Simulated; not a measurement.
Single-point calculation, with input and output: C2AlF

The run: single-point calculation of C2AlF. Method and program: RKS wB97M-V/def2-TZVPP.

The geometry comes from this level: PBE0-D4/def2-TZVP.

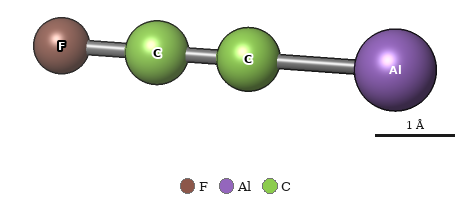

Fig. 1: The structure as given in the input (ball-and-stick view, seen at a tilt). Sticks mark near contacts. Bond lengths as drawn: Al–C 1.95 Å, C–C 1.22 Å and C–F 1.27 Å.

Input:
```yaml
crystal:
  periodic: [false, false, false]
  atoms:
    - {symbol: F, position_ang: [-0.439268, 0.489204, 1.870043]}
    - {symbol: Al, position_ang: [0.536649, -0.558777, -2.328876]}
    - {symbol: C, position_ang: [0.106993, -0.097012, -0.480705]}
    - {symbol: C, position_ang: [-0.160404, 0.189909, 0.670033]}
basis:
  gaussian: {orbitals: def2-TZVPP}
hamiltonian: {xc: {name: wB97M-V}}
```

Machine: 2 threads of Intel Xeon @ 2.50GHz, 11 GiB of memory available, shared host.

Command:
```bash
dft run in.yaml --threads 2 --pin off --events-out ev --progress --plain --max-ram 4352MiB
```

The program's output:
```
Functional definition: wB97M-V
  name "wB97M-V"
  cite "Mardirossian & Head-Gordon, J. Chem. Phys. 144, 214110 (2016) doi:10.1063/1.4952647"
  cite "Becke, J. Chem. Phys. 107, 8554 (1997) doi:10.1063/1.475007"
  cite "Vydrov & Van Voorhis, J. Chem. Phys. 133, 244103 (2010) doi:10.1063/1.3521275"
  # Of w^i u^j: cxij and so on, Table III.
  parameter omega = 0.3/bohr
  parameter cx = 0.15
  parameter cx01 = 1.007
  parameter cx10 = 0.259
  parameter css00 = 0.443
  parameter css04 = -1.437
  parameter css10 = -4.535
  parameter css20 = -3.390
  parameter css43 = 4.278
  parameter cos00 = 1.000
  parameter cos10 = 1.358
  parameter cos20 = 2.924
  parameter cos21 = -8.812
  parameter cos60 = -1.390
  parameter cos61 = 9.142
  parameter b = 6.0
  parameter c = 0.01
  gx(w, u) = 1 - cx + cx01*u + cx10*w
  gss(w, u) = css00 + css04*u^4 + css10*w + css20*w^2 + css43*w^4*u^3
  gos(w, u) = cos00 + cos10*w + (cos20 + cos21*u)*w^2 + (cos60 + cos61*u)*w^6
  exchange = spin_sum(e_x_unif_sr(omega)*gx(b97_w, b97_u_x)) + cx*exact_x_sr(omega) + exact_x_lr(omega)
  correlation = spin_sum(e_c_pw_mod_same_spin*gss(b97_w, b97_u_same))
      + integral(e_c_pw_mod_opposite_spin*gos(b97_w_opposite, b97_u_opposite)) + vv10(b, c)
788 factors; their error is unknown
167 factors; integrals over basis functions are off by at most 5.6e-5 eV
mean field evaluation 1: about -11380.6014 eV, gradient 4.5e1 eV
mean field evaluation 2: about -11380.8580 eV, gradient 4.3e1 eV
mean field evaluation 4: about -11385.1309 eV, gradient 2.0e0 eV
mean field evaluation 8: about -11385.1450 eV, gradient 7.0e-2 eV
mean field evaluation 16: about -11385.1591 eV, gradient 4.9e-5 eV
mean field -11385.15910731 eV, -418.3968800557 hartree, gradient 4.9e-5 eV, S^2 0.000000; 0 other end points of the search recorded, 0 dependent functions left out
reference -11385.15914173 eV, -418.3968813204 hartree; 17, 17 occupied and 118, 118 virtual orbitals, 788 factors
Total energy: -11385.15914173 eV, -418.3968813204 hartree
```

Results in brief:

```json
{"quantity": "outcome", "value": "converged"}
{"quantity": "total energy", "value": "−11385.1591 eV"}
{"quantity": "SCF solution under orbital rotations", "value": "stable"}
{"quantity": "wall time", "value": "6.5 s (CPU time 12 s)"}
{"quantity": "peak memory", "value": "0.28 GiB"}
```
